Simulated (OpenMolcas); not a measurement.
# Multiconfigurational calculation, with input and output: Mn³⁺

System: Mn³⁺, among 3 point charges of −1 e at 1.92 Å, trigonal planar (D3h), whose field is part of the energies.
Method: state-averaged SS-CASPT2, IPEA shift 0.25, imaginary shift 0.1 hartree, closed shells 3s 3p correlated, active space 4 electrons in the shell 3d, basis ANO-RCC-VDZP, DKH2 scalar Hamiltonian, spin-orbit coupling by RASSI with atomic mean-field integrals (OpenMolcas).

## The program's output (extracts)
```
--- CASPT2 ---
Orbital specifications:
      -----------------------

      Symmetry species                           1
                                                 a
      Frozen orbitals                            5
      Inactive orbitals                          4
      Active orbitals                            5
      Secondary orbitals                        20
      Deleted orbitals                           0
      Number of basis functions                 34
Type of calculation                        SS-CASPT2
      Fock operator                              state-specific
      IPEA shift                                 0.25
      Real shift                                 0.00
      Imaginary shift                            0.10
      The input orbitals will be transformed to quasi-canonical
Reference energy:       -1157.8975222296
      E2 (Non-variational):      -0.2600402070
      Shift correction:          -0.0000732394
      E2 (Variational):          -0.2601134464
      Total energy:           -1158.1576356759
      Residual norm:              0.0000005578
      Reference weight:           0.96107
      Contributions to the CASPT2 correlation energy
      Active & Virtual Only:         -0.0322220184
      One Inactive Excited:          -0.1268668677
      Two Inactive Excited:          -0.1009513209
Reference energy:       -1157.8975222278
      E2 (Non-variational):      -0.2594984753
      Shift correction:          -0.0000720965
      E2 (Variational):          -0.2595705718
      Total energy:           -1158.1570927996
      Residual norm:              0.0000004977
      Reference weight:           0.96131
      Contributions to the CASPT2 correlation energy
      Active & Virtual Only:         -0.0318702404
      One Inactive Excited:          -0.1267151514
      Two Inactive Excited:          -0.1009130835
::    CASPT2 Root  1     Total energy:  -1158.15763568
::    CASPT2 Root  2     Total energy:  -1158.15709280
::    CASPT2 Root  3     Total energy:  -1158.13800877
::    CASPT2 Root  4     Total energy:  -1158.13800879
::    CASPT2 Root  5     Total energy:  -1158.13438259
--- CASPT2 ---
Orbital specifications:
      -----------------------

      Symmetry species                           1
                                                 a
      Frozen orbitals                            5
      Inactive orbitals                          4
      Active orbitals                            5
      Secondary orbitals                        20
      Deleted orbitals                           0
      Number of basis functions                 34
Type of calculation                        SS-CASPT2
      Fock operator                              state-specific
      IPEA shift                                 0.25
      Real shift                                 0.00
      Imaginary shift                            0.10
      The input orbitals will be transformed to quasi-canonical
Reference energy:       -1157.7858121771
      E2 (Non-variational):      -0.2642578726
      Shift correction:          -0.0000811594
      E2 (Variational):          -0.2643390321
      Total energy:           -1158.0501512091
      Residual norm:              0.0000002633
      Reference weight:           0.95961
      Contributions to the CASPT2 correlation energy
      Active & Virtual Only:         -0.0321097359
      One Inactive Excited:          -0.1355630999
      Two Inactive Excited:          -0.0965850368
Reference energy:       -1157.7858121754
      E2 (Non-variational):      -0.2642790133
      Shift correction:          -0.0000815327
      E2 (Variational):          -0.2643605461
      Total energy:           -1158.0501727215
      Residual norm:              0.0000002687
      Reference weight:           0.95957
      Contributions to the CASPT2 correlation energy
      Active & Virtual Only:         -0.0321768595
      One Inactive Excited:          -0.1355261347
      Two Inactive Excited:          -0.0965760192
::    CASPT2 Root  1     Total energy:  -1158.05015121
::    CASPT2 Root  2     Total energy:  -1158.05017272
::    CASPT2 Root  3     Total energy:  -1158.05159111
::    CASPT2 Root  4     Total energy:  -1158.05159114
::    CASPT2 Root  5     Total energy:  -1158.05101561
::    CASPT2 Root  6     Total energy:  -1158.05092030
::    CASPT2 Root  7     Total energy:  -1158.05091686
::    CASPT2 Root  8     Total energy:  -1158.04851308
::    CASPT2 Root  9     Total energy:  -1158.04850183
::    CASPT2 Root 10     Total energy:  -1158.03566350
::    CASPT2 Root 11     Total energy:  -1158.03566343
::    CASPT2 Root 12     Total energy:  -1158.04707486
::    CASPT2 Root 13     Total energy:  -1158.04624780
::    CASPT2 Root 14     Total energy:  -1158.04625709
::    CASPT2 Root 15     Total energy:  -1158.04325184
::    CASPT2 Root 16     Total energy:  -1158.04324655
::    CASPT2 Root 17     Total energy:  -1158.04015546
::    CASPT2 Root 18     Total energy:  -1158.04030535
::    CASPT2 Root 19     Total energy:  -1158.03330873
::    CASPT2 Root 20     Total energy:  -1158.03323926
::    CASPT2 Root 21     Total energy:  -1158.03323922
::    CASPT2 Root 22     Total energy:  -1158.02750433
::    CASPT2 Root 23     Total energy:  -1158.02645596
::    CASPT2 Root 24     Total energy:  -1158.02645545
::    CASPT2 Root 25     Total energy:  -1158.02057859
::    CASPT2 Root 26     Total energy:  -1158.02078897
::    CASPT2 Root 27     Total energy:  -1158.02234400
::    CASPT2 Root 28     Total energy:  -1158.02252125
::    CASPT2 Root 29     Total energy:  -1158.01772180
::    CASPT2 Root 30     Total energy:  -1158.01770541
--- CASPT2 ---
Orbital specifications:
      -----------------------

      Symmetry species                           1
                                                 a
      Frozen orbitals                            5
      Inactive orbitals                          4
      Active orbitals                            5
      Secondary orbitals                        20
      Deleted orbitals                           0
      Number of basis functions                 34
Type of calculation                        SS-CASPT2
      Fock operator                              state-specific
      IPEA shift                                 0.25
      Real shift                                 0.00
      Imaginary shift                            0.10
      The input orbitals will be transformed to quasi-canonical
Reference energy:       -1157.7374663150
      E2 (Non-variational):      -0.2659956724
      Shift correction:          -0.0000851659
      E2 (Variational):          -0.2660808384
      Total energy:           -1158.0035471533
      Residual norm:              0.0000001405
      Reference weight:           0.95897
      Contributions to the CASPT2 correlation energy
      Active & Virtual Only:         -0.0315442036
      One Inactive Excited:          -0.1414808306
      Two Inactive Excited:          -0.0929706382
Reference energy:       -1157.7365716773
      E2 (Non-variational):      -0.2664158476
      Shift correction:          -0.0000853689
      E2 (Variational):          -0.2665012165
      Total energy:           -1158.0030728938
      Residual norm:              0.0000001468
      Reference weight:           0.95891
      Contributions to the CASPT2 correlation energy
      Active & Virtual Only:         -0.0315058085
      One Inactive Excited:          -0.1417235889
      Two Inactive Excited:          -0.0931864502
::    CASPT2 Root  1     Total energy:  -1158.00354715
::    CASPT2 Root  2     Total energy:  -1158.00307289
::    CASPT2 Root  3     Total energy:  -1158.00307181
::    CASPT2 Root  4     Total energy:  -1158.00036841
::    CASPT2 Root  5     Total energy:  -1158.00045134
::    CASPT2 Root  6     Total energy:  -1158.00094695
::    CASPT2 Root  7     Total energy:  -1158.00093179
::    CASPT2 Root  8     Total energy:  -1158.00037800
::    CASPT2 Root  9     Total energy:  -1158.00048947
::    CASPT2 Root 10     Total energy:  -1157.98613816
::    CASPT2 Root 11     Total energy:  -1157.98613821
::    CASPT2 Root 12     Total energy:  -1157.99931590
::    CASPT2 Root 13     Total energy:  -1157.99930087
::    CASPT2 Root 14     Total energy:  -1157.98597861
::    CASPT2 Root 15     Total energy:  -1157.98619287
::    CASPT2 Root 16     Total energy:  -1157.99708810
::    CASPT2 Root 17     Total energy:  -1157.99694509
::    CASPT2 Root 18     Total energy:  -1157.98080475
::    CASPT2 Root 19     Total energy:  -1157.98124205
::    CASPT2 Root 20     Total energy:  -1157.99836668
::    CASPT2 Root 21     Total energy:  -1157.99797823
::    CASPT2 Root 22     Total energy:  -1157.99797637
::    CASPT2 Root 23     Total energy:  -1157.98748209
::    CASPT2 Root 24     Total energy:  -1157.95928011
::    CASPT2 Root 25     Total energy:  -1157.95928016
::    CASPT2 Root 26     Total energy:  -1157.96254012
::    CASPT2 Root 27     Total energy:  -1157.95836791
::    CASPT2 Root 28     Total energy:  -1157.95857541
::    CASPT2 Root 29     Total energy:  -1157.94129131
::    CASPT2 Root 30     Total energy:  -1157.93515184
```

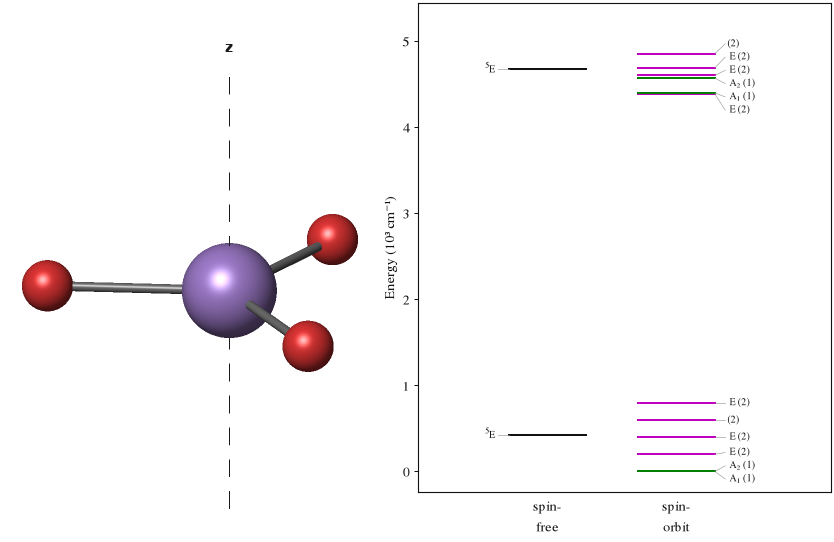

**Figure 1.** Mn³⁺ (3d⁴) among 3 point charges of −1 e at 1.92 Å, arranged as: trigonal planar (D3h), with its levels. Labels give the representation in O, Td, D4 or D3 as the site allows (double group for half-integer spin) where it could be assigned and, in brackets, the degeneracy; spin-free states, where drawn, share the zero of the spin-orbit levels. The ground level is A₁, non-degenerate, 100 % from states of spin multiplicity 5. The next level lies only 0.23 cm⁻¹ higher, so the two form a quasi-doublet; the first real gap is 198 cm⁻¹. The lowest spin-free state is ⁵E, from the free-ion D term; of the same spin there follows at 4,250 cm⁻¹ (⁵E) above it.

## The input
```
&GATEWAY
Coord
1

Mn 0.0 0.0 0.0
Basis=ANO-RCC-VDZP
Group=NoSym
NoMove
AngMom=0.0 0.0 0.0
AMFI
XField
3 Angstrom 0
1.920000 0.000000 0.000000 -1.000000
-0.960000 1.662769 0.000000 -1.000000
-0.960000 -1.662769 0.000000 -1.000000
&SEWARD
&RASSCF
FileOrb=start.orb
Symmetry=1
Spin=5
nActEl=4 0 0
Inactive=9
Ras2=5
CIRoot=5 5 1
SDav=5
CIMx=300
Iter=120 100
PrWF=0.3
OrbListing=Nothing
MaxOrb=0
>>> COPY $Project.JobIph JOB001
&RASSCF
FileOrb=start.orb
Symmetry=1
Spin=3
nActEl=4 0 0
Inactive=9
Ras2=5
CIRoot=45 45 1
SDav=45
CIMx=300
Iter=120 100
PrWF=0.3
OrbListing=Nothing
MaxOrb=0
>>> COPY $Project.JobIph JOB002
&RASSCF
FileOrb=start.orb
Symmetry=1
Spin=1
nActEl=4 0 0
Inactive=9
Ras2=5
CIRoot=50 50 1
SDav=50
CIMx=300
Iter=120 100
PrWF=0.3
OrbListing=Nothing
MaxOrb=0
>>> COPY $Project.JobIph JOB003
&RASSI
NrOfJobIphs=3 5 45 50
1 2 3 4 5
1 2 3 4 5 6 7 8 9 10 11 12 13 14 15 16 17 18 19 20 21 22 23 24 25 26 27
28 29 30 31 32 33 34 35 36 37 38 39 40 41 42 43 44 45
1 2 3 4 5 6 7 8 9 10 11 12 13 14 15 16 17 18 19 20 21 22 23 24 25 26 27
28 29 30 31 32 33 34 35 36 37 38 39 40 41 42 43 44 45 46 47 48 49 50
IphNames
JOB001
JOB002
JOB003
EJob
SpinOrbit
DIPRint=1.0
SOCoupling=1000.0
Subsets=2
Property=9
'ANGMOM' 1 'ANGMOM' 2 'ANGMOM' 3 'MLTPL  1' 1 'MLTPL  1' 2 'MLTPL  1' 3
'AMFI' 1 'AMFI' 2 'AMFI' 3
SOProperty=3
'ANGMOM' 1 'ANGMOM' 2 'ANGMOM' 3
>>> COPY JOB001 $Project.JobIph
&CASPT2
Multistate=5 1 2 3 4 5
NoMult
Frozen=5
IPEA=0.25
Imaginary=0.1
MaxIter=60
WThr=0.0 0.3 0.05
PrWF=0.5
NoMix
>>> COPY JOB002 $Project.JobIph
&CASPT2
Multistate=45 1 2 3 4 5 6 7 8 9 10 11 12 13 14 15 16 17 18 19 20 21 22
23 24 25 26 27 28 29 30 31 32 33 34 35 36 37 38 39 40 41 42 43 44 45
NoMult
Frozen=5
IPEA=0.25
Imaginary=0.1
MaxIter=60
WThr=0.0 0.3 0.05
PrWF=0.5
NoMix
>>> COPY JOB003 $Project.JobIph
&CASPT2
Multistate=50 1 2 3 4 5 6 7 8 9 10 11 12 13 14 15 16 17 18 19 20 21 22
23 24 25 26 27 28 29 30 31 32 33 34 35 36 37 38 39 40 41 42 43 44 45 46
47 48 49 50
NoMult
Frozen=5
IPEA=0.25
Imaginary=0.1
MaxIter=60
WThr=0.0 0.3 0.05
PrWF=0.5
NoMix
```

The file start.orb holds starting orbitals from an earlier step. A driver script formed the levels outside the program, from RASSI's spin-orbit matrix and the CASPT2 energies (for multi-state variants, the effective Hamiltonian), averaged over the components of each term or state. The log and the time are those of the CASPT2 step.

Command:
```bash
OMP_NUM_THREADS=1 MOLCAS_MEM=1689 MOLCAS_PROJECT=a pymolcas a.inp > a.log  # once for each step of the input, in one work folder
```

## Key numbers

```tsv
quantity	value
outcome	converged
energy of the lowest spin-free term	−1158.15736 hartree
energy of the lowest spin-orbit level	−1158.15931 hartree
CASPT2 correlation energy	−0.2598 hartree
largest spread among components of a term	119.1 cm⁻¹
lowest reference weight	0.947
hardware	1 CPU thread, shared host
wall time	7.9 s
```

## Notes

The components of ⁵E, which symmetry makes degenerate, are split by 119 cm⁻¹ in CASPT2, and those of 2 more by over 50 cm⁻¹. This is an artefact; the levels of such states rest on averages and are uncertain by about as much. To bear in mind: point charges lack covalency, field too small at true ligand charges; small active space favours high spin, ground spin may be wrong.
